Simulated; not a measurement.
# Sn: debugging inputs

The task, for Sn: alter the input in ways that users do by mistake, and trace each outcome to its cause.

Computed with an electronic-structure code (DFT r2SCAN, scalar-relativistic, plane waves, PAW for the base; runs at other levels say so in their headings and inputs, unless a step's input says otherwise).

2 further runs of the same task are left out: 1 for a broken database entry, 1 set aside as unsound or not needed. Runs told in other sessions of the task aren't counted.

### Step 1. Starting point

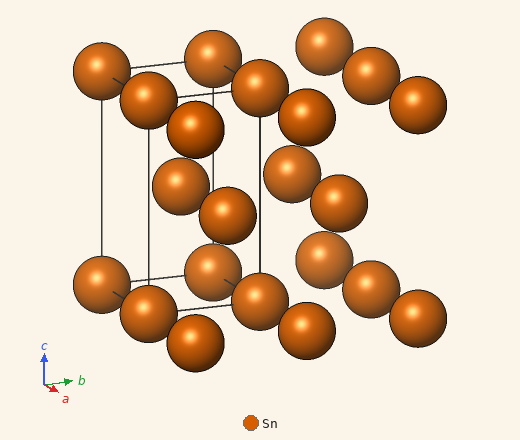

Start, viewed slightly off an axis; tin orange. 2×2×1 cells are drawn. Atoms on the faces are drawn again on the opposite ones. The cell drawn here is the conventional one.

As a file:

```cif
data_structure
_symmetry_space_group_name_H-M 'P 1'
_symmetry_Int_Tables_number 1
_cell_length_a 3.6827
_cell_length_b 3.6827
_cell_length_c 3.6827
_cell_angle_alpha 128.816
_cell_angle_beta 128.816
_cell_angle_gamma 75.306
_cell_volume 29.51
loop_
_atom_site_label
_atom_site_type_symbol
_atom_site_fract_x
_atom_site_fract_y
_atom_site_fract_z
_atom_site_occupancy
Sn1 Sn 0.00000 0.00000 0.00000 1
```

The structure comes from the Crystallography Open Database; it is used as listed.

### Step 2. The base input

input.yaml reads:

```yaml
crystal:
  lattice:
    - [-1.59075, 1.59075, 2.91565]
    - [1.59075, -1.59075, 2.91565]
    - [1.59075, 1.59075, -2.91565]
  atoms:
    - { symbol: Sn, position: [0.0, 0.0, 0.0] }
basis:
  ecutwfc: 500
kpoints:
  mp_grid: { grid: [18, 18, 18] }
hamiltonian:
  xc: r2scan
scf:
  occupations: { method: gaussian, width: 0.1 }
output:
  forces: true
  stress: true
  eigenvalues: true
  populations: true
```

It was run beforehand and gave: -6038.3615 eV/atom at zero smearing, pressure -2.79 GPa, largest force 0.000 eV/Å, no gap on the mesh, in 6 SCF cycles and 46 s.

The trials below also drop the population analysis, and some take a cap on SCF cycles, a coarser mesh or a wider smearing so that they end quickly.

### Step 3. Trial 1

input.yaml, as its differences from that of step 2:

```diff
@@ -15,2 +15,5 @@
   occupations: { method: gaussian, width: 0.1 }
+  max_iter: 2
+  convergence: { accept_max_iter: true }
+  initial_density: { chi_scale: 0, normalization: atom }
 output:
@@ -19,2 +22 @@
   eigenvalues: true
-  populations: true
```

The run is started by

```
$ dft run input.yaml --threads 1 --pin off --max-ram 2560MiB --backend cpu --events-out ev --progress --plain --runs-dir out
```

The program printed:

```text
Warning: output.stress: scf.convergence.accept_max_iter lets an SCF close with its threshold on dr2 unmet. What such a close leaves in the stress no threshold then bounds, and a free energy that looks settled does not show it. To mend it, remove scf.convergence.accept_max_iter
settings of this run that can trade accuracy for cost: scf.convergence.accept_max_iter: true. Do not mix this run's numbers with those of runs without the same settings; the input reference describes each key
Warning: RAYON_NUM_THREADS=1 ignored (pool sized by the plan → 1); use --threads N
Engine: dft, x86_64-unknown-linux-gnu
Pseudopotentials: kind: paw
Pseudopotential: Sn, paw, valence charge 14, recommended cutoff 500 eV (meta_gga), Sn.paw
Functional definition: r2SCAN
  parameter k0 = 0.174
  parameter k1 = 0.065
  parameter a1 = 4.9479
  exchange = r2scan_x(k0 = k0, k1 = k1, a1 = a1)
  correlation = r2scan_c
Crystal: 1 atoms, lattice volume = 29.512 Å³
Basis set: ecut = 500 eV, 755 PW (Γ), exchange–correlation on 108×108×108 points (64 copies of the dense FFT grid, shifted against one another)
Bands: 11, of which v1, the nominal top of the filled ones, is band 7 counted from 1 (6 counted from 0)
Symmetry: 16 space group operations
Space group: I4/mmm (ITA 139), of the structure as read, at distance tolerance 3.1e-5 Å
k-points: 480 of 5832
Non-local potential: Sn, projectors of the file, l = 0: 2, l = 1: 2, l = 2: 2, l = 3: 2
PAW form: soft (Blöchl's): semilocal exchange-correlation on the pseudo side does not see the compensation charge
PAW frozen core: Sn, regenerated for the run's functional (the file was generated under x = pbe(κ = 0.804, μ = 0.2195149727645171), c = pbe(β = 0.06672455060314922))
PAW one-centre angular grid: Sn, 590 points (default); XC on 249 of its mesh's 2787 points in the sphere
Initial density: superposition of atomic densities (neutral atoms: chi_scale 0, normalization atom)
Initial wavefunctions: pseudopotential atomic-orbital guess
Functional: x = r2scan, c = r2scan; τ floored in thin density (d = 2e-4 eV/Å³)
iter 1 solved again at ethr=2.66e-4 eV; its pass at ethr=3.10e-3 eV (dr2=3.72e-2 eV) is discarded
SCF iter   1: F=—  HF=-6038.350516 eV  |F-HF|=—  |Δ(HF+E_count)|=         —  Δρ=1.15e-2  dr2=3.77e-2  dr2_τ=2.64e-4  ethr=2.66e-4  ⟨swp⟩=3.1  Hψ=62981  notcnv=0
preconditioner: auto → Kerker (q_TF=auto, 2.409 Å⁻¹)  [metal: Δε(μ)=0.021 eV  Ē_g=23.613 eV  σ=0.100 eV  W_gap=0.12  n_scr=10 (ndim 8)  ℏωp=25.6 eV  f_vac=0.000  D(μ)=0.50/eV (n_scr^D=0)]
SCF iter   2: F=-6038.360670 eV  HF=-6038.358421 eV  |F-HF|=2.25e-3  |Δ(HF+E_count)|=   7.91e-3  Δρ=8.16e-3  dr2=1.80e-2  dr2_τ=1.81e-4  ethr=2.66e-4  ⟨swp⟩=3.5  Hψ=31686  notcnv=0
stopped at the declared iteration budget: scf.max_iter = 2 spent with dr2 = 1.8e-2 eV against the standard gate 1.0e-7 eV (scf.convergence.accept_max_iter; the run is reported unconverged — every observable carries the unconverged density's error)
SCF 1 stopped at its iteration budget after 2 iterations (unconverged): F = -6038.360670 eV  dr2 = 1.80e-2
SCF stopped at the declared iteration budget after 2 iterations (unconverged)
the last check of whether an eigenvalue changes by more than its tolerance under the output density was not made (not_closed_by_the_thresholds)
Free energy (F): -6038.360670 eV
Harris-Foulkes:  -6038.358421 eV  (|F-HF|=2.25e-3)
Internal energy: -6038.358100 eV  (E = F + TS)
E sigma→0 (E₀):  -6038.359385 eV
Entropy (-TS):   -0.002571 eV (-2.571 meV/atom)
Fermi energy:    9.704985 eV
--- Per-component energies (eV) ---
  E_band       = -103.700075
  E_kinetic    = 184.950921
  E_local      = -888.358610  (includes V_loc(G=0)·N_el)
  E_nonlocal   = -33.355728
  E_hartree    = 544.236772
  E_xc         = -374.607968
  E_vxc        = -104.366087  (∫ρ·V_xc dr)
  E_paw        = -4157.230130  (= ΣΔE_a)
  E_vpaw       = -360.200441  (= ΣTr[D̂ρ^β])
  E_aug_tail   = -0.000000  (compensation charges beyond the density's cutoff)
  E_vtau       = 6.732388  (kinetic-family band-sum trace: ∫τ·v_τ [+ j·A + Jᵃ·Aᵃ] dr)
  E_ewald      = -1314.728677
  E_core_change = 0.735320  (= ΣΔE_core)
  E_smearing   = -0.002571  (= −TS)
  E_closure    = 0.000000  (closes the sum)
  Σ components = -6038.360670   (vs F -6038.360670, Δ=0.00e0)
--- Forces (eV/Å), atoms counted from 1 ---
  atom   1  Sn    -0.00000000     0.00000000    -0.00000000
  max |Σ_I F_I| component: 1.99e-23 eV/Å
--- Stress (GPa, compression-positive) ---
       -2.435522       0.000000       0.000000
        0.000000      -2.435522      -0.000000
        0.000000       0.000000      -3.662863
  P = ⅓ Tr σ = -2.8446 GPa (-28.446 kbar)
--- Band table (eV; the first three rows and the last of 480) ---
  k-point 0: bands = ["-12.5936", "-12.4596", "-12.3755", "-12.3755", "-12.3115", "-1.4268", "15.7252", "17.3289", "17.3289", "20.8707", "21.1252"]
  k-point 1: bands = ["-12.5827", "-12.4550", "-12.3786", "-12.3753", "-12.3160", "-1.3273", "15.6397", "16.6599", "16.9327", "20.6568", "20.9383"]
  k-point 2: bands = ["-12.5511", "-12.4420", "-12.3878", "-12.3748", "-12.3292", "-1.0286", "15.3488", "15.3920", "16.0193", "19.4444", "20.4762"]
  k-point 479: bands = ["-12.6204", "-12.4734", "-12.3073", "-12.3073", "-12.2976", "2.1099", "5.2535", "14.1706", "14.1706", "17.6185", "18.2287"]
settings of this run that can trade accuracy for cost: scf.convergence.accept_max_iter: true. Do not mix this run's numbers with those of runs without the same settings; the input reference describes each key
```

Run time: 51 s. Hardware: 1 thread of Intel Xeon at 2.50GHz (Skylake/Cascade Lake), shared host; peak memory 0.6 GiB.

What went wrong: The run did not converge. The fault is an unconverged density accepted at the iteration limit. The numbers come from a density that isn't self-consistent. Remedy: a higher limit and no acceptance.

### Step 4. Trial 2: the input is changed

input.yaml, as its differences from that of step 2:

```diff
@@ -13,2 +13,3 @@
   xc: r2scan
+  hubbard: { sites: [{ species: Fe, l: d, u_eff: 4.0 }] }
 scf:
@@ -19,2 +20 @@
   eigenvalues: true
-  populations: true
```

The run is started by

```
$ dft run input.yaml --threads 1 --pin off --max-ram 2560MiB --backend cpu --events-out ev --progress --plain --runs-dir out
```

The program printed:

```text
Error: inconsistent input (hamiltonian.hubbard.sites[].species, crystal.atoms): hamiltonian.hubbard: Fe is not a species of this cell
```

It took 0.45 s on 1 thread of Intel Xeon at 2.50GHz (Skylake/Cascade Lake), shared host; peak memory 0.09 GiB.

What went wrong: The input was turned down. The fault is a Hubbard U on a species that isn't in the cell. The entry names no atom of the cell. The cure is the entry removed.

### Step 5. Trial 3

input.yaml reads:

```yaml
crystal:
  lattice:
    - [-1.59075, 1.59075, 2.91565]
    - [1.59075, -1.59075, 2.91565]
    - [1.59075, 1.59075, -2.91565]
  atoms:
    - { symbol: Sn, position: [0.0808420389, -0.0069819824, 0.0235827867] }
basis:
  ecutwfc: 500
kpoints:
  mp_grid: { grid: [8, 8, 8] }
hamiltonian:
  xc: r2scan
scf:
  occupations: { method: gaussian, width: 0.1 }
output:
  forces: true
  stress: true
  eigenvalues: true
relax:
  adjacent_minimum: "off"
  f_tol: 0.005
  max_steps: 3
  cell: { stress_tol: 0.05 }
```

The run is started by

```
$ dft run input.yaml --threads 1 --pin off --max-ram 2560MiB --backend cpu --events-out ev --progress --plain --runs-dir out
```

The program printed:

```text
Warning: RAYON_NUM_THREADS=1 ignored (pool sized by the plan → 1); use --threads N
Engine: dft, x86_64-unknown-linux-gnu
Pseudopotentials: kind: paw
Pseudopotential: Sn, paw, valence charge 14, recommended cutoff 500 eV (meta_gga), Sn.paw
Functional definition: r2SCAN
  parameter k0 = 0.174
  parameter k1 = 0.065
  parameter a1 = 4.9479
  exchange = r2scan_x(k0 = k0, k1 = k1, a1 = a1)
  correlation = r2scan_c
Crystal: 1 atoms, lattice volume = 29.512 Å³
Basis set: ecut = 500 eV, 755 PW (Γ), exchange–correlation on 108×108×108 points (64 copies of the dense FFT grid, shifted against one another)
Bands: 11, of which v1, the nominal top of the filled ones, is band 7 counted from 1 (6 counted from 0)
Symmetry: 16 space group operations
Space group: I4/mmm (ITA 139), of the structure as read, at distance tolerance 3.1e-5 Å
k-points: 59 of 512
Non-local potential: Sn, projectors of the file, l = 0: 2, l = 1: 2, l = 2: 2, l = 3: 2
PAW form: soft (Blöchl's): semilocal exchange-correlation on the pseudo side does not see the compensation charge
PAW frozen core: Sn, regenerated for the run's functional (the file was generated under x = pbe(κ = 0.804, μ = 0.2195149727645171), c = pbe(β = 0.06672455060314922))
PAW one-centre angular grid: Sn, 590 points (default); XC on 249 of its mesh's 2787 points in the sphere
Initial density: superposition of atomic densities (neutral atoms: chi_scale 0, normalization atom), corrected by the library's trained network
Initial wavefunctions: pseudopotential atomic-orbital guess
Functional: x = r2scan, c = r2scan; τ floored in thin density (d = 2e-4 eV/Å³)
SCF iter   1: F=—  HF=-6038.333937 eV  |F-HF|=—  |Δ(HF+E_count)|=         —  Δρ=4.76e-3  dr2=3.04e-3  dr2_τ=2.12e-4  ethr=1.77e-3  ⟨swp⟩=5.1  Hψ=3844  notcnv=0
preconditioner: auto → none  [insulator: Δε(μ)=0.099 eV  Ē_g=23.867 eV  σ=0.100 eV  W_gap=0.51  n_scr=10 (ndim 8)  ℏωp=25.6 eV  f_vac=0.000  D(μ)=0.87/eV (n_scr^D=10)  ε∞_Penn≈2.1]
SCF iter   2: F=—  HF=-6038.337939 eV  |F-HF|=—  |Δ(HF+E_count)|=   4.00e-3  Δρ=1.92e-3  dr2=4.70e-4  dr2_τ=1.90e-5  ethr=2.17e-5  ⟨swp⟩=2.7  Hψ=1728  notcnv=0  defer=12
SCF iter   3: F=—  HF=-6038.338407 eV  |F-HF|=—  |Δ(HF+E_count)|=   4.67e-4  Δρ=5.21e-4  dr2=3.59e-5  dr2_τ=2.38e-6  ethr=3.36e-6  ⟨swp⟩=2.0  Hψ=752  notcnv=0  defer=12
SCF iter   4: F=—  HF=-6038.338439 eV  |F-HF|=—  |Δ(HF+E_count)|=   3.26e-5  Δρ=3.13e-5  dr2=1.73e-7  dr2_τ=8.42e-9  ethr=2.56e-7  ⟨swp⟩=3.0  Hψ=1038  notcnv=0  defer=12
iter 5 did not close the SCF: its close was put off for the readings that it lacked (scf_convergence_deferred on its scf_iter line)
SCF iter   5: F=-6038.338440 eV  HF=-6038.338440 eV  |F-HF|=6.97e-8  |Δ(HF+E_count)|=   7.89e-7  Δρ=9.78e-6  dr2=2.27e-8  dr2_τ=2.46e-10  ethr=1.24e-9  ⟨swp⟩=2.3  Hψ=1041  notcnv=0  defer=12
SCF iter   6: F=-6038.338440 eV  HF=-6038.338440 eV  |F-HF|=4.69e-10  |Δ(HF+E_count)|=   8.51e-8  Δρ=7.13e-7  dr2=1.68e-10  dr2_τ=8.91e-12  ethr=1.62e-10  ⟨swp⟩=3.5  Hψ=2407  notcnv=0
SCF 1 converged in 6 iterations: F = -6038.338440 eV  dr2 = 1.68e-10
relax step   1: F+E_penalty+E_count = -6038.33844009 eV  Δ(F+E_penalty+E_count) = +0.000e0 eV  max|allowed force component| = 0.000e0 eV/Å  Δτ_max = 0.0000 Å  P = -2.930 GPa  Ω = 29.512 Å³  (6 SCF iters, dr2 threshold 1.00e-7 eV, accepted)
Crystal: 1 atoms, lattice volume = 27.569 Å³
Basis set: ecut = 500 eV, 707 PW (Γ), exchange–correlation on 108×108×108 points (64 copies of the dense FFT grid, shifted against one another)
Initial density: handed on by an earlier stage of this run
Initial wavefunctions: those handed on with the density
iter 1 solved again at ethr=1.83e-6 eV; its pass at ethr=3.10e-3 eV (dr2=2.56e-4 eV) is discarded
SCF iter   1: F=—  HF=-6038.321037 eV  |F-HF|=—  |Δ(HF+E_count)|=         —  Δρ=8.26e-4  dr2=2.71e-4  dr2_τ=1.03e-2  ethr=1.83e-6  ⟨swp⟩=2.7  Hψ=6228  notcnv=0
preconditioner: auto → Kerker (q_TF=auto, 2.437 Å⁻¹)  [metal: Δε(μ)=0.119 eV  Ē_g=24.201 eV  σ=0.100 eV  W_gap=0.47  n_scr=10 (ndim 8)  ℏωp=26.5 eV  f_vac=0.000  D(μ)=0.91/eV (n_scr^D=10)]
SCF iter   2: F=—  HF=-6038.359429 eV  |F-HF|=—  |Δ(HF+E_count)|=   3.84e-2  Δρ=6.97e-4  dr2=1.06e-4  dr2_τ=1.44e-6  ethr=1.83e-6  ⟨swp⟩=2.7  Hψ=1376  notcnv=0
SCF iter   3: F=—  HF=-6038.359513 eV  |F-HF|=—  |Δ(HF+E_count)|=   8.46e-5  Δρ=4.53e-4  dr2=4.60e-5  dr2_τ=5.02e-7  ethr=7.58e-7  ⟨swp⟩=1.8  Hψ=730  notcnv=0
SCF iter   4: F=—  HF=-6038.359557 eV  |F-HF|=—  |Δ(HF+E_count)|=   4.36e-5  Δρ=1.16e-4  dr2=4.57e-6  dr2_τ=4.02e-8  ethr=3.28e-7  ⟨swp⟩=2.1  Hψ=757  notcnv=0
SCF iter   5: F=—  HF=-6038.359564 eV  |F-HF|=—  |Δ(HF+E_count)|=   6.61e-6  Δρ=4.04e-5  dr2=5.33e-7  dr2_τ=2.80e-9  ethr=3.26e-8  ⟨swp⟩=2.0  Hψ=767  notcnv=0
SCF iter   6: F=—  HF=-6038.359564 eV  |F-HF|=—  |Δ(HF+E_count)|=   6.42e-7  Δρ=2.33e-5  dr2=1.73e-7  dr2_τ=1.05e-9  ethr=3.81e-9  ⟨swp⟩=2.0  Hψ=767  notcnv=0
SCF iter   7: F=-6038.359564 eV  HF=-6038.359564 eV  |F-HF|=1.95e-8  |Δ(HF+E_count)|=   2.69e-8  Δρ=1.22e-5  dr2=4.76e-8  dr2_τ=4.43e-10  ethr=7.14e-10  ⟨swp⟩=4.5  Hψ=2339  notcnv=0
the search or the solves at the SCF's close seem to have found levels that the self-consistency loop had missed (the run counts 1). By its estimate they hold under 1e-12 electrons; where the run keeps them, the occupations were computed again with them
SCF 2 converged in 7 iterations: F = -6038.359564 eV  dr2 = 4.76e-8
relax step   2: F+E_penalty+E_count = -6038.35956436 eV  Δ(F+E_penalty+E_count) = -2.112e-2 eV  max|allowed force component| = 0.000e0 eV/Å  Δτ_max = 0.0000 Å  P = -0.054 GPa  Ω = 27.569 Å³  energy of the carried Pulay correction = +4.947e-5 eV  (7 SCF iters, dr2 threshold 1.00e-7 eV, accepted)
Crystal: 1 atoms, lattice volume = 27.379 Å³
iter 1 solved again at ethr=2.10e-6 eV; its pass at ethr=3.10e-3 eV (dr2=2.94e-4 eV) is discarded
SCF iter   1: F=—  HF=-6038.361248 eV  |F-HF|=—  |Δ(HF+E_count)|=         —  Δρ=7.79e-4  dr2=2.63e-4  dr2_τ=6.30e-4  ethr=2.10e-6  ⟨swp⟩=2.3  Hψ=5920  notcnv=0
preconditioner: auto → Kerker (q_TF=auto, 2.440 Å⁻¹)  [metal: Δε(μ)=0.056 eV  Ē_g=24.158 eV  σ=0.100 eV  W_gap=0.31  n_scr=10 (ndim 8)  ℏωp=26.6 eV  f_vac=0.000  D(μ)=1.11/eV (n_scr^D=10)]
SCF iter   2: F=—  HF=-6038.363408 eV  |F-HF|=—  |Δ(HF+E_count)|=   2.16e-3  Δρ=2.90e-4  dr2=2.17e-5  dr2_τ=7.22e-7  ethr=1.88e-6  ⟨swp⟩=2.6  Hψ=1050  notcnv=0
SCF iter   3: F=—  HF=-6038.363424 eV  |F-HF|=—  |Δ(HF+E_count)|=   1.61e-5  Δρ=1.77e-4  dr2=9.73e-6  dr2_τ=9.44e-8  ethr=1.55e-7  ⟨swp⟩=1.8  Hψ=709  notcnv=0
SCF iter   4: F=—  HF=-6038.363430 eV  |F-HF|=—  |Δ(HF+E_count)|=   6.49e-6  Δρ=5.14e-5  dr2=9.98e-7  dr2_τ=8.30e-9  ethr=6.95e-8  ⟨swp⟩=2.0  Hψ=767  notcnv=0
SCF iter   5: F=—  HF=-6038.363432 eV  |F-HF|=—  |Δ(HF+E_count)|=   1.41e-6  Δρ=2.47e-5  dr2=2.56e-7  dr2_τ=1.29e-9  ethr=7.13e-9  ⟨swp⟩=2.0  Hψ=767  notcnv=0
SCF iter   6: F=—  HF=-6038.363432 eV  |F-HF|=—  |Δ(HF+E_count)|=   8.35e-8  Δρ=1.18e-5  dr2=5.90e-8  dr2_τ=2.52e-10  ethr=1.83e-9  ⟨swp⟩=2.0  Hψ=748  notcnv=0
SCF iter   7: F=—  HF=-6038.363432 eV  |F-HF|=—  |Δ(HF+E_count)|=   6.92e-9  Δρ=5.48e-6  dr2=1.31e-8  dr2_τ=5.50e-11  ethr=4.21e-10  ⟨swp⟩=1.5  Hψ=692  notcnv=0
SCF iter   8: F=—  HF=-6038.363432 eV  |F-HF|=—  |Δ(HF+E_count)|=  7.19e-10  Δρ=3.47e-6  dr2=5.29e-9  dr2_τ=2.16e-11  ethr=9.37e-11  ⟨swp⟩=1.0  Hψ=649  notcnv=0
SCF iter   9: F=—  HF=-6038.363432 eV  |F-HF|=—  |Δ(HF+E_count)|=  1.98e-10  Δρ=1.01e-6  dr2=4.54e-10  dr2_τ=1.96e-12  ethr=3.78e-11  ⟨swp⟩=1.7  Hψ=727  notcnv=0
SCF iter  10: F=-6038.363432 eV  HF=-6038.363432 eV  |F-HF|=1.82e-12  |Δ(HF+E_count)|=  1.64e-11  Δρ=3.58e-8  dr2=2.54e-13  dr2_τ=1.15e-14  ethr=1.00e-12  ⟨swp⟩=4.0  Hψ=2879  notcnv=0
SCF 3 converged in 10 iterations: F = -6038.363432 eV  dr2 = 2.54e-13
relax step   3: F+E_penalty+E_count = -6038.36343164 eV  Δ(F+E_penalty+E_count) = -3.867e-3 eV  max|allowed force component| = 0.000e0 eV/Å  Δτ_max = 0.0000 Å  P = +0.308 GPa  Ω = 27.379 Å³  energy of the carried Pulay correction = +5.556e-5 eV  (10 SCF iters, accepted)
Step failed. What follows is not a result of the run: it is the report of the last solve that finished, which converged after 10 SCF iterations.
Free energy (F): -6038.363432 eV
Harris-Foulkes:  -6038.363432 eV  (|F-HF|=1.82e-12)
Internal energy: -6038.357862 eV  (E = F + TS)
E sigma→0 (E₀):  -6038.360647 eV
Entropy (-TS):   -0.005570 eV (-5.570 meV/atom)
Fermi energy:    10.791547 eV
--- Per-component energies (eV) ---
  E_band       = -91.713201
  E_kinetic    = 185.776223
  E_local      = -834.701665  (includes V_loc(G=0)·N_el)
  E_nonlocal   = -33.113799
  E_hartree    = 524.968358
  E_xc         = -374.947938
  E_vxc        = -104.867474  (∫ρ·V_xc dr)
  E_paw        = -4157.785453  (= ΣΔE_a)
  E_vpaw       = -361.486305  (= ΣTr[D̂ρ^β])
  E_aug_tail   = -0.000000  (compensation charges beyond the density's cutoff)
  E_vtau       = 6.743096  (kinetic-family band-sum trace: ∫τ·v_τ [+ j·A + Jᵃ·Aᵃ] dr)
  E_ewald      = -1349.288908
  E_core_change = 0.735320  (= ΣΔE_core)
  E_smearing   = -0.005570  (= −TS)
  E_closure    = 0.000000  (closes the sum)
  Σ components = -6038.363432   (vs F -6038.363432, Δ=0.00e0)
--- Forces (eV/Å), atoms counted from 1 ---
  atom   1  Sn    -0.00000000     0.00000000     0.00000000
  max |Σ_I F_I| component: 1.29e-26 eV/Å
--- Stress (GPa, compression-positive) ---
        1.139967      -0.000000       0.000000
       -0.000000       1.139967      -0.000000
        0.000000      -0.000000      -1.369620
  P = ⅓ Tr σ = 0.3034 GPa (3.034 kbar)
--- Band table (eV; the first three rows and the last of 59) ---
  k-point 0: bands = ["-11.7336", "-11.6379", "-11.5455", "-11.5455", "-11.4288", "-0.9404", "17.8188", "18.9721", "18.9721", "22.5454", "22.6551"]
  k-point 1: bands = ["-11.6742", "-11.6141", "-11.5644", "-11.5409", "-11.4537", "-0.4137", "16.5561", "16.9777", "17.3907", "20.1730", "22.0530"]
  k-point 2: bands = ["-11.6100", "-11.5683", "-11.5283", "-11.5258", "-11.5101", "1.1704", "13.7354", "14.8023", "15.1300", "18.0756", "20.0212"]
  k-point 58: bands = ["-11.7746", "-11.6664", "-11.4482", "-11.4482", "-11.4073", "3.3375", "5.8905", "15.1633", "15.1633", "18.5564", "19.3847"]
End of that report.
Error: variable-cell relaxation did not converge after 3 steps: max|allowed force component| = 0.00e0 eV/Å (threshold 5.0e-3), largest principal stress residual = 1.37e0 GPa on the free part of the cell (threshold 5.0e-2). Raise `relax.max_steps` over both its present limit and 3, loosen the thresholds, or start from a cell closer to the target (`relax.cell.p_target` or `relax.cell.sigma_target`). Where this run's directory can be resumed (`checkpoint.write`), a resume goes on for up to `relax.max_steps` more
```

Run time: 29 s. Hardware: 1 thread of Intel Xeon at 2.50GHz (Skylake/Cascade Lake), shared host; peak memory 0.41 GiB.

**Diagnosis.** The run did not converge. The fault is a relaxation cut at too few steps. Forces or stress still stood over their tolerances at the last step allowed. The cure is more steps.

[end of part 1 of 2]
